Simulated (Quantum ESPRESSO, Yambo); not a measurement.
# RbCl (Fm-3m): changed settings of a GW run in Yambo

A base run on RbCl (Fm-3m), then changed inputs.

Program: Yambo 5.3.0. Level of theory: PBE and many-body steps on it, plane waves. Results are calculated unless marked as measured.

## 1. Starting point

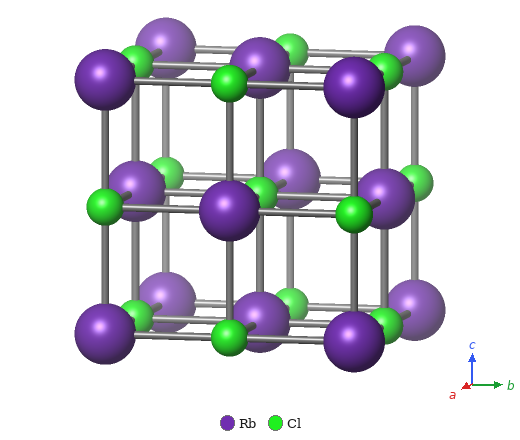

The cell as given, slightly off an axis (rubidium purple, chlorine green). This picture shows the conventional cell, with its axes. Some periodic images of atoms are drawn too.

Structure file:

```xyz
2
Lattice="0.0000 3.2895 3.2895 3.2895 0.0000 3.2895 3.2895 3.2895 0.0000" Properties=species:S:1:pos:R:3 pbc="T T T"
Rb    0.0000    0.0000    0.0000
Cl    3.2895    3.2895    3.2895
```

The cell and positions come from the Crystallography Open Database and are kept as given unless a step says otherwise.

## 2. Base

This step: Yambo 5.3.0; G0W0 on PBE, plane waves, norm-conserving pseudopotentials.

G0W0 replaces the xc potential by the self-energy, built once from these orbitals. Only a window of levels is corrected, while the sums run over the empty bands that the input names.

gw2.in

```
HF_and_locXC
gw0
dyson
ppa
em1d
rim_cut
RandQpts= 1000000
RandGvec= 1 RL
EXXRLvcs= 50 Ry
VXCRLvcs= 200 Ry
Chimod= "HARTREE"
% BndsRnXp
 1 | 268 |
%
NGsBlkXp= 16 Ry
% LongDrXp
 1 | 1 | 1 |
%
% GbndRnge
 1 | 268 |
%
DysSolver= "n"
ExtendOut
PPAPntXp= 27.21138 eV
% QPkrange
 1 | 1 | 7 | 10 |
%
```

Command:

```bash
OMP_NUM_THREADS=1 mpirun -n 4 yambo -F gw2.in -J gw2 -C gw2 > gw2.log
```

The program printed:

```text
 Yambo, version 5.3.0

 [02] CORE Variables Setup
 =========================

  [... cell, symmetries and grids as in the set-up ...]

  [02.05] Energies & Occupations
  ==============================

  [X] === General ===
  [X] Electronic Temperature                        :  0.000000  0.000000 [eV K]
  [X] Bosonic    Temperature                        :  0.000000  0.000000 [eV K]
  [X] Finite Temperature mode                       : no
  [X] El. density                                   :  0.22475E+24 [cm-3]
  [X] Fermi Level                                   :  1.059426 [eV]

  [X] === Gaps and Widths ===
  [X] Conduction Band Min                           :  5.002746 [eV]
  [X] Valence Band Max                              :  0.000000 [eV]
  [X] Filled Bands                                  :   8
  [X] Empty Bands                                   :     9   646
  [X] Direct Gap                                    :  5.002746 [eV]
  [X] Direct Gap localized at k                     :  1
  [X] Indirect Gap                                  :  5.002746 [eV]
  [X] Indirect Gap between kpts                     :  1  1
  [X] Last valence band width                       :  0.337909 [eV]
  [X] 1st conduction band width                     :  2.744411 [eV]

 [03] Transferred momenta grid and indexing
 ==========================================

 IBZ Q-points                                      :   8
 BZ  Q-points                                      :   64

 K/Q-points units:
 rlu = crystal or reduced units; cc = cartesian coordinates; iku = interal k-units

 Q [1]          [rlu]:  0.000000  0.000000  0.000000
 Q [2]          [rlu]: -0.83742E-17 -0.83742E-17  0.25000
 Q [3]          [rlu]:  0.16748E-16  0.16748E-16 -0.50000
 Q [4]          [rlu]: -0.99171E-17  0.25000      0.25000
 Q [5]          [rlu]: -0.11035E-16  0.25000      0.50000
 Q [6]          [rlu]:  0.16157E-16  0.25000     -0.25000
 Q [7]          [rlu]:  0.19834E-16 -0.50000     -0.50000
 Q [8]          [rlu]:  0.250000 -0.500000 -0.250000

 [04] Coloumb potential Random Integration (RIM)
 ===============================================

  [04.01] RIM initialization
  ==========================

  * Diagonal components only detected *

  8 x (sBL volume)        :  0.064541 [a.u.]
  sBZ random points       :  1000000
  Points outside the sBZ  :   7968281
  RL volume               :  0.516325 [a.u.]
  Integrated volume       :  0.518381 [a.u.]

  [04.02] RIM integrals
  =====================

  Gamma point sphere radius             :  0.072760 [a.u.]
  Points outside the sphere             :   800476
  [Int_sBZ(q=0) 1/q^2]*(Vol_sBZ)^(-1/3) =:  7.776341
                                 should be <:  7.795600

  Summary of Coulomb integrals for non-metallic bands |Q|[au] RIM/Bare

  Q [1] 0.100000E-4 0.997530 * Q [2] 0.218838 1.068930
  Q [4] 0.252692 1.066842 * Q [6] 0.357360 1.029370
  Q [5] 0.419042 1.022832 * Q [3] 0.437675 1.020347
  Q [7] 0.505384 1.017473 * Q [8] 0.565036 1.014532

 [WARNING] [Xp] User bands 1-268 break level degeneracy

 [05] Dipoles
 ============

  [05.01] Setup: observables and procedures
  =========================================

 [06] Dynamic Dielectric Matrix (PPA)
 ====================================

 [WR./gw2//ndb.pp]---------------------------------------------------------------
  Brillouin Zone Q/K grids (IBZ/BZ)                :    8   64    8   64
  RL vectors                                       :   3647 [WF]
  Coulomb cutoff potential                         : none
  Electronic Temperature                           :  0.000000 [K]
  Bosonic    Temperature                           :  0.000000 [K]
  PPA    diel. fun.  energies                      : Perdew, Burke & Ernzerhof(X)+Perdew, Burke & Ernzerhof(C)
  wavefunctions                                    : Perdew, Burke & Ernzerhof(X)+Perdew, Burke & Ernzerhof(C)
  Global Gauge                                     : length
  X matrix size                                    :   537
  X band range                                     :    1  268
  X e/h energy range                               : -1.000000 -1.000000 [eV]
  X Time ordering                                  : R
  X Hxc Kernel                                     : HARTREE
  X Drude frequency                                :  0.000000  0.000000
  X poles                                          :  100.0000 [o/o]
  RL vectors in the sum                            :   3647
  [r,Vnl] included                                 : yes
  Field direction                                  :  0.577350E-5  0.577350E-5  0.577350E-5
  BZ energy Double Grid                            : no
  BZ energy DbGd points                            : 0
  BZ Q point size factor                           : -1.000000
  X Optical Averaged directions                    : none

 [07] Local Exchange-Correlation + Non-Local Fock
 ================================================

 [VXC] Plane waves :  22995
 [EXS] Plane waves :  2891

 QP @ state[ 1 ] K range:  1  1
 QP @ state[ 1 ] b range:   7  10

 [xc] Functional : Perdew, Burke & Ernzerhof(X)+Perdew, Burke & Ernzerhof(C)
 [xc] LIBXC used to calculate xc functional
  PP Number of Atomic Species                      :  2
  NLCC RL compoments                               :  22995
  PP Number of Atomic Species                      :  2
  NLCC RL compoments                               :  22995

 [xc] E_xc :  -6.714859 [Ha]
      E_xc :  -13.42972 [Ry]

  Local XC kind (lXC) : Perdew, Burke & Ernzerhof(X)+Perdew, Burke & Ernzerhof(C)
  Non-Local XC kind (nlXC) : Hartree-Fock

  Corrections @ K [1] :  [eV]
 <7|nlXC|7> = -18.52925  0.14048E-16 <7|lXC|7> = -14.02433  0.18882E-15
 <8|nlXC|8> = -18.52925  0.17876E-16 <8|lXC|8> = -14.02433 -0.37763E-15
 <9|nlXC|9> = -3.027009  0.22084E-17 <9|lXC|9> = -6.590254  0.88508E-17
 <10|nlXC|10> = -3.443930 -0.61029E-19 <10|lXC|10> = -7.734219  0.47204E-16

 [08] Dyson equation: Newton solver
 ==================================

  [08.01] G0W0 (W PPA)
  ====================

  [  GW  ] Bands range     :    1  268
  [GW/PPA] G damping       :  0.100000 [eV]

  QP @ state[ 1 ] K range:  1  1
  QP @ state[ 1 ] b range:   7  10

   Sc/G bands                                       :    1  268
   Sc/G damping                                     :  0.100000 ev
   Sc bands terminator                              : no
   Sx RL components                                 :  2891

   QP @ state[ 1 ] K range                          :  1  1
   QP @ state[ 1 ] b range                          :   7  10
   GF energies kind                                 : Perdew, Burke & Ernzerhof(X)+Perdew, Burke & Ernzerhof(C)
   GF WF`s kind                                     : Perdew, Burke & Ernzerhof(X)+Perdew, Burke & Ernzerhof(C)
   Xs energies kind                                 : Perdew, Burke & Ernzerhof(X)+Perdew, Burke & Ernzerhof(C)
   Xs WF`s kind                                     : Perdew, Burke & Ernzerhof(X)+Perdew, Burke & Ernzerhof(C)

 [11] Game Over & Game summary
```

It took 4.4 min on 4 MPI ranks of Arm Neoverse V2, shared host; peak memory 1.7 GiB; 18 min of CPU time.

Numbers from this step:

| Property | Result |
| --- | --- |
| G0W0 gap on the points computed | 7.888 eV |
| starting gap on the mesh | 5.003 eV |
| k of the valence top | 0, 0, 0 |
| k of the conduction bottom | 0, 0, 0 |
| least direct G0W0 gap on the computed points | 7.888 eV |
| Z at the valence top | 0.8060 |
| Z at the conduction bottom | 0.8807 |

The gap on the mesh goes from 5.00 eV to 7.89 eV, a correction of +2.88 eV.

## 3. Core charge in Vxc

gw6.in

```
HF_and_locXC
gw0
dyson
ppa
em1d
rim_cut
RandQpts= 1000000
RandGvec= 1 RL
EXXRLvcs= 50 Ry
VXCRLvcs= 200 Ry
Chimod= "HARTREE"
% BndsRnXp
 1 | 268 |
%
NGsBlkXp= 16 Ry
% LongDrXp
 1 | 1 | 1 |
%
% GbndRnge
 1 | 268 |
%
DysSolver= "n"
ExtendOut
PPAPntXp= 27.21138 eV
% QPkrange
 1 | 1 | 7 | 10 |
%
UseNLCC
```

Command:

```bash
OMP_NUM_THREADS=1 mpirun -n 4 yambo -F gw6.in -J gw6,gw2_W -C gw6 > gw6.log
```

The program printed:

```text
 Yambo, version 5.3.0

 [02] CORE Variables Setup
 =========================

  [... cell, symmetries and grids as in the set-up ...]

  [02.05] Energies & Occupations
  ==============================

  [X] === General ===
  [X] Electronic Temperature                        :  0.000000  0.000000 [eV K]
  [X] Bosonic    Temperature                        :  0.000000  0.000000 [eV K]
  [X] Finite Temperature mode                       : no
  [X] El. density                                   :  0.22475E+24 [cm-3]
  [X] Fermi Level                                   :  1.059426 [eV]

  [X] === Gaps and Widths ===
  [X] Conduction Band Min                           :  5.002746 [eV]
  [X] Valence Band Max                              :  0.000000 [eV]
  [X] Filled Bands                                  :   8
  [X] Empty Bands                                   :     9   646
  [X] Direct Gap                                    :  5.002746 [eV]
  [X] Direct Gap localized at k                     :  1
  [X] Indirect Gap                                  :  5.002746 [eV]
  [X] Indirect Gap between kpts                     :  1  1
  [X] Last valence band width                       :  0.337909 [eV]
  [X] 1st conduction band width                     :  2.744411 [eV]

 [03] Transferred momenta grid and indexing
 ==========================================

 IBZ Q-points                                      :   8
 BZ  Q-points                                      :   64

 K/Q-points units:
 rlu = crystal or reduced units; cc = cartesian coordinates; iku = interal k-units

 Q [1]          [rlu]:  0.000000  0.000000  0.000000
 Q [2]          [rlu]: -0.83742E-17 -0.83742E-17  0.25000
 Q [3]          [rlu]:  0.16748E-16  0.16748E-16 -0.50000
[...]
Q [7]          [rlu]:  0.19834E-16 -0.50000     -0.50000
 Q [8]          [rlu]:  0.250000 -0.500000 -0.250000

 [04] Coloumb potential Random Integration (RIM)
 ===============================================

 Summary of Coulomb integrals for non-metallic bands |Q|[au] RIM/Bare

 Q [1] 0.100000E-4 0.997530 * Q [2] 0.218838 1.068930
 Q [4] 0.252692 1.066842 * Q [6] 0.357360 1.029370
 Q [5] 0.419042 1.022832 * Q [3] 0.437675 1.020347
 Q [7] 0.505384 1.017473 * Q [8] 0.565036 1.014532

 [WARNING] [Xp] User bands 1-268 break level degeneracy

 [05] Dipoles
 ============

  [05.01] Setup: observables and procedures
  =========================================

 [06] Dynamic Dielectric Matrix (PPA)
 ====================================

   Sc/G bands                                       :    1  268
   Sc/G damping                                     :  0.100000 ev
   Sc bands terminator                              : no
   Sx RL components                                 :  2891

   QP @ state[ 1 ] K range                          :  1  1
   QP @ state[ 1 ] b range                          :   7  10
   GF energies kind                                 : Perdew, Burke & Ernzerhof(X)+Perdew, Burke & Ernzerhof(C)
   GF WF`s kind                                     : Perdew, Burke & Ernzerhof(X)+Perdew, Burke & Ernzerhof(C)
   Xs energies kind                                 : Perdew, Burke & Ernzerhof(X)+Perdew, Burke & Ernzerhof(C)
   Xs WF`s kind                                     : Perdew, Burke & Ernzerhof(X)+Perdew, Burke & Ernzerhof(C)

 [11] Game Over & Game summary
```

Run time: 2.2 min. Hardware: 4 MPI ranks; peak memory 1.6 GiB; 8.8 min of CPU time.

Numbers from this step:

* G0W0 gap on the points computed: 7.770 eV
* starting gap on the mesh: 5.003 eV
* k of the valence top: 0, 0, 0
* k of the conduction bottom: 0, 0, 0
* least direct G0W0 gap on the computed points: 7.770 eV
* Z at the valence top: 0.8060
* Z at the conduction bottom: 0.8807

Against G0W0 in Yambo (4×4×4 mesh, 268 bands, screening to 217.7 eV, Godby-Needs plasmon pole), the gap moves by −0.118 eV.

## 4. Damping of G

gw7.in, as its differences from gw6.in of step 3:

```diff
@@ -27,2 +27,2 @@
 %
-UseNLCC
+GDamping= 1.0 eV
```

Command:

```bash
OMP_NUM_THREADS=1 mpirun -n 4 yambo -F gw7.in -J gw7,gw2_W -C gw7 > gw7.log
```

The program printed:

```text
 Yambo, version 5.3.0

 [02] CORE Variables Setup
 =========================

  [... cell, symmetries and grids as in the set-up ...]

  [02.05] Energies & Occupations
  ==============================

  [X] === General ===
  [X] Electronic Temperature                        :  0.000000  0.000000 [eV K]
  [X] Bosonic    Temperature                        :  0.000000  0.000000 [eV K]
  [X] Finite Temperature mode                       : no
  [X] El. density                                   :  0.22475E+24 [cm-3]
[...]
Sx RL components                                 :  2891

   QP @ state[ 1 ] K range                          :  1  1
   QP @ state[ 1 ] b range                          :   7  10
   GF energies kind                                 : Perdew, Burke & Ernzerhof(X)+Perdew, Burke & Ernzerhof(C)
   GF WF`s kind                                     : Perdew, Burke & Ernzerhof(X)+Perdew, Burke & Ernzerhof(C)
   Xs energies kind                                 : Perdew, Burke & Ernzerhof(X)+Perdew, Burke & Ernzerhof(C)
   Xs WF`s kind                                     : Perdew, Burke & Ernzerhof(X)+Perdew, Burke & Ernzerhof(C)

 [11] Game Over & Game summary
```

Wall time 2.2 min (4 MPI ranks); peak memory 1.6 GiB.

Numbers from this step:

```yaml
g0w0_gap_on_the_points_computed: 7.926 eV
starting_gap_on_the_mesh: 5.003 eV
k_of_the_valence_top: 0, 0, 0
k_of_the_conduction_bottom: 0, 0, 0
least_direct_g0w0_gap_on_the_computed_points: 7.926 eV
```

Against G0W0 in Yambo (4×4×4 mesh, 268 bands, screening to 217.7 eV, Godby-Needs plasmon pole), the gap moves by +0.039 eV.

## 5. One G vector of screening

gw8.in

```
HF_and_locXC
gw0
dyson
ppa
em1d
rim_cut
RandQpts= 1000000
RandGvec= 1 RL
EXXRLvcs= 50 Ry
VXCRLvcs= 200 Ry
Chimod= "HARTREE"
% BndsRnXp
 1 | 268 |
%
NGsBlkXp= 1 RL
% LongDrXp
 1 | 1 | 1 |
%
% GbndRnge
 1 | 268 |
%
DysSolver= "n"
ExtendOut
PPAPntXp= 27.21138 eV
% QPkrange
 1 | 1 | 7 | 10 |
%
```

Command:

```bash
OMP_NUM_THREADS=1 mpirun -n 4 yambo -F gw8.in -J gw8 -C gw8 > gw8.log
```

The program printed:

```text
 Yambo, version 5.3.0

 [02] CORE Variables Setup
 =========================

  [... cell, symmetries and grids as in the set-up ...]

  [02.05] Energies & Occupations
  ==============================

  [X] === General ===
  [X] Electronic Temperature                        :  0.000000  0.000000 [eV K]
  [X] Bosonic    Temperature                        :  0.000000  0.000000 [eV K]
  [X] Finite Temperature mode                       : no
  [X] El. density                                   :  0.22475E+24 [cm-3]
  [X] Fermi Level                                   :  1.059426 [eV]

  [X] === Gaps and Widths ===
  [X] Conduction Band Min                           :  5.002746 [eV]
  [X] Valence Band Max                              :  0.000000 [eV]
  [X] Filled Bands                                  :   8
  [X] Empty Bands                                   :     9   646
  [X] Direct Gap                                    :  5.002746 [eV]
  [X] Direct Gap localized at k                     :  1
  [X] Indirect Gap                                  :  5.002746 [eV]
  [X] Indirect Gap between kpts                     :  1  1
  [X] Last valence band width                       :  0.337909 [eV]
  [X] 1st conduction band width                     :  2.744411 [eV]

 [03] Transferred momenta grid and indexing
 ==========================================

 IBZ Q-points                                      :   8
 BZ  Q-points                                      :   64

 K/Q-points units:
 rlu = crystal or reduced units; cc = cartesian coordinates; iku = interal k-units

 Q [1]          [rlu]:  0.000000  0.000000  0.000000
 Q [2]          [rlu]: -0.83742E-17 -0.83742E-17  0.25000
 Q [3]          [rlu]:  0.16748E-16  0.16748E-16 -0.50000
[...]
================================================

 [VXC] Plane waves :  22995
 [EXS] Plane waves :  2891

 QP @ state[ 1 ] K range:  1  1
 QP @ state[ 1 ] b range:   7  10

 [xc] Functional : Perdew, Burke & Ernzerhof(X)+Perdew, Burke & Ernzerhof(C)
 [xc] LIBXC used to calculate xc functional
  PP Number of Atomic Species                      :  2
  NLCC RL compoments                               :  22995
  PP Number of Atomic Species                      :  2
  NLCC RL compoments                               :  22995

 [xc] E_xc :  -6.714859 [Ha]
      E_xc :  -13.42972 [Ry]

  Local XC kind (lXC) : Perdew, Burke & Ernzerhof(X)+Perdew, Burke & Ernzerhof(C)
  Non-Local XC kind (nlXC) : Hartree-Fock

  Corrections @ K [1] :  [eV]
 <7|nlXC|7> = -18.52925  0.14048E-16 <7|lXC|7> = -14.02433  0.18882E-15
 <8|nlXC|8> = -18.52925  0.17876E-16 <8|lXC|8> = -14.02433 -0.37763E-15
 <9|nlXC|9> = -3.027009  0.22084E-17 <9|lXC|9> = -6.590254  0.88508E-17
 <10|nlXC|10> = -3.443930 -0.61029E-19 <10|lXC|10> = -7.734219  0.47204E-16

 [08] Dyson equation: Newton solver
 ==================================

  [08.01] G0W0 (W PPA)
  ====================

  [  GW  ] Bands range     :    1  268
  [GW/PPA] G damping       :  0.100000 [eV]

  QP @ state[ 1 ] K range:  1  1
  QP @ state[ 1 ] b range:   7  10

   Sc/G bands                                       :    1  268
   Sc/G damping                                     :  0.100000 ev
   Sc bands terminator                              : no
   Sx RL components                                 :  2891

   QP @ state[ 1 ] K range                          :  1  1
   QP @ state[ 1 ] b range                          :   7  10
   GF energies kind                                 : Perdew, Burke & Ernzerhof(X)+Perdew, Burke & Ernzerhof(C)
   GF WF`s kind                                     : Perdew, Burke & Ernzerhof(X)+Perdew, Burke & Ernzerhof(C)
   Xs energies kind                                 : Perdew, Burke & Ernzerhof(X)+Perdew, Burke & Ernzerhof(C)
   Xs WF`s kind                                     : Perdew, Burke & Ernzerhof(X)+Perdew, Burke & Ernzerhof(C)

 [11] Game Over & Game summary
```

The job ended after 34 s (4 MPI ranks; peak memory 1.7 GiB; 2.2 min of CPU time).

The run ended normally, though the input holds a fault or crude settings.

The fault put into this input: one G vector of screening. It printed a gap of 8.74 eV, an artefact of the input.

## 6. The runs together

Times are wall times on 4 MPI ranks of Arm Neoverse V2, shared host, good to a factor of about two.

```
               run   mesh  bands  screening cutoff (eV)  DFT gap (eV)  gap on the mesh (eV)  direct (eV)     time
              base  4×4×4    268                  217.7         5.003                 7.888        7.888  4.4 min
core charge in Vxc  4×4×4    268                  217.7         5.003                 7.770        7.770  2.2 min
      damping of G  4×4×4    268                  217.7         5.003                 7.926        7.926  2.2 min
```

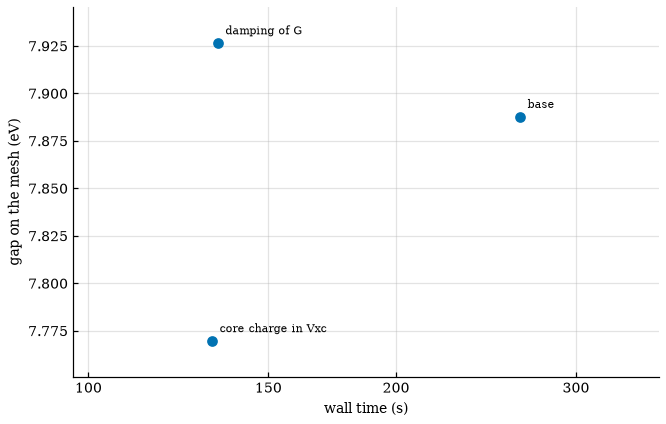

Result against wall time.

## 7. Summary of results

```json
{
 "base": "7.888 eV",
 "core charge in Vxc": "7.770 eV",
 "damping of G": "7.926 eV",
 "known limits": "not at the basis limit; no spin-orbit coupling"
}
```

**Reading.** Core charge in Vxc: −0.118 eV against base (keys changed: UseNLCC). Damping of G: +0.039 eV against base (keys changed: GDamping). Bands and cutoff are finite, so the gap is not at the basis limit. The miss can reach some tenths of an eV and take either sign; the mesh is an error of its own. In the G0W0 runs levels were corrected at 1 k point alone, so a gap called «on the mesh» is the least over those, and an edge elsewhere would be missed. The many-body steps are scalar-relativistic: spin-orbit coupling is not in them.

[Paths, hosts, dates, memory and timing lines, banners, echoed tables and standing remarks are left out of the program output.]

[Logs are printed without paths, hosts, clocks, repeated set-up lines and the standing remarks that a program may print on its own settings, such as how far it seeks lower states.]

[Runs of the session that timed out or met a known fault of the program may be left out.]

[Hosts, paths, dates, database ids (printed as entryN), source tags and the programs' standing remarks are cut or masked in the printed files.]

[This study's Quantum ESPRESSO runs used version 7.5.]
